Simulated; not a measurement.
Single-point calculation of C₃H₄OS

The run: single-point calculation of C₃H₄OS. Method and program: RHF-CCSD(T), frozen core/def2-TZVPP.

The geometry is the reactant side of a reaction. The reaction was set up to form H1–O6 and to break H1–S2 (atoms counted from 1 in the order of the input); sticks are drawn by distance alone. The geometry comes from this level: PBE0-D4/def2-TZVP.

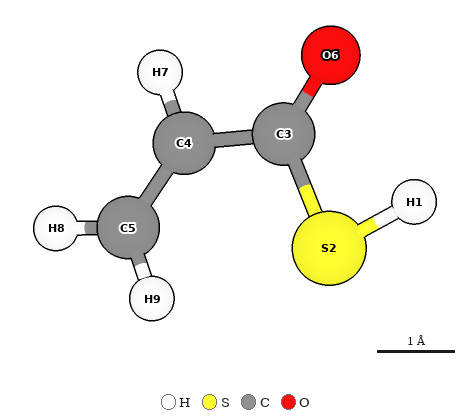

The input geometry (ball-and-stick view, seen at a tilt; atoms are numbered from 1 in the order of the input). Bond lengths as drawn: C–C 1.33 to 1.48 Å, C–H 1.08 to 1.09 Å, C–O 1.20 Å, C–S 1.79 Å and H–S 1.34 Å.

**Input**
```yaml
crystal:
  periodic: [false, false, false]
  atoms:
    - {symbol: H, position_ang: [-0.344856, -1.817008, -2.204945]}
    - {symbol: S, position_ang: [0.281941, -1.588951, -1.041498]}
    - {symbol: C, position_ang: [-0.539291, -0.011976, -0.816176]}
    - {symbol: C, position_ang: [-0.179573, 0.726712, 0.410639]}
    - {symbol: C, position_ang: [0.691338, 0.316540, 1.323262]}
    - {symbol: O, position_ang: [-1.331475, 0.414726, -1.612742]}
    - {symbol: H, position_ang: [-0.705810, 1.670875, 0.508123]}
    - {symbol: H, position_ang: [0.905811, 0.914641, 2.200779]}
    - {symbol: H, position_ang: [1.222116, -0.625459, 1.232460]}
basis:
  gaussian: {orbitals: def2-TZVPP}
correlation: {method: ccsd_t}
```

**Output**
```
Functional definition: HF
  name "HF"
  cite "Fock, Z. Phys. 61, 126 (1930) doi:10.1007/BF01340294"
  parent pbe
  exchange = exact_x
  correlation = 0
1334 factors; integrals over basis functions are off by at most 8.2e-4 eV
mean field evaluation 1: about -16006.5474 eV, gradient 4.1e1 eV
mean field evaluation 2: about -16006.8502 eV, gradient 4.1e1 eV
mean field evaluation 4: about -16010.8212 eV, gradient 5.4e0 eV
mean field evaluation 8: about -16010.9499 eV, gradient 6.2e-1 eV
mean field evaluation 16: about -16010.9542 eV, gradient 2.3e-6 eV
mean field -16010.95415112 eV, -588.3917124393 hartree, gradient 2.3e-6 eV, S^2 0.000000; 0 other end points of the search recorded, 0 dependent functions left out; unrestricted orbitals would lower it
9 core orbitals not correlated: weight in the atoms' cores, before any rotation towards them, 1.000 or more for the frozen orbitals, at most 0.000 for the correlated occupied ones
reference -16010.95415112 eV, -588.3917124393 hartree; 14, 14 occupied and 199, 199 virtual orbitals, 1334 factors
second order -23.95241313 eV of doubles, -0.00000000 eV of singles
cycle   1  -23.98528925 eV  change   -3.3e-2 eV  update   1.3e-1
cycle   2  -24.64626960 eV  change   -6.6e-1 eV  update   4.4e-2
cycle   3  -24.83440608 eV  change   -1.9e-1 eV  update   2.3e-2
cycle   4  -24.82465362 eV  change    9.8e-3 eV  update   6.7e-3
cycle   5  -24.82111253 eV  change    3.5e-3 eV  update   3.3e-3
cycle   6  -24.82283111 eV  change   -1.7e-3 eV  update   1.2e-3
cycle   7  -24.82227851 eV  change    5.5e-4 eV  update   5.0e-4
cycle   8  -24.82216318 eV  change    1.2e-4 eV  update   1.8e-4
cycle   9  -24.82222430 eV  change   -6.1e-5 eV  update   7.4e-5
cycle  10  -24.82221507 eV  change    9.2e-6 eV  update   3.8e-5
cycle  11  -24.82219113 eV  change    2.4e-5 eV  update   1.7e-5
```

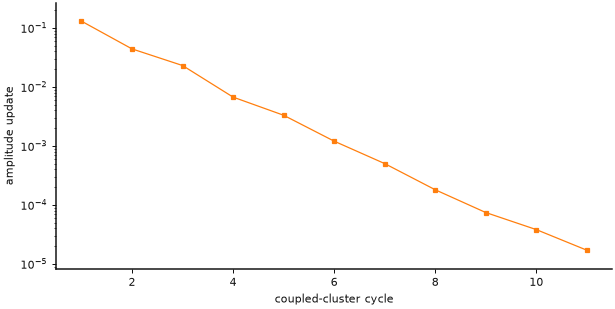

Convergence of the coupled-cluster equations: amplitude update against the coupled-cluster cycle. The residual falls at every step.

```
perturbative correction -1.22127371 eV, -0.0448809809 hartree
Total energy: -16036.99761596 eV, -589.3487921191 hartree
```

**Results in brief**

| quantity | value |
| --- | --- |
| outcome | converged |
| total energy | −16036.9976 eV |
| mean-field energy | −16010.9542 eV |
| CCSD correlation | −24.8222 eV |
| (T) correction | −1.2213 eV |
| T1 diagnostic | 0.016 |
| SCF solution under orbital rotations | stable within restricted orbitals |
| hardware | 4 CPU threads, shared host |
| wall time | 26 s (CPU time 93 s) |
| peak memory | 3.9 GiB |
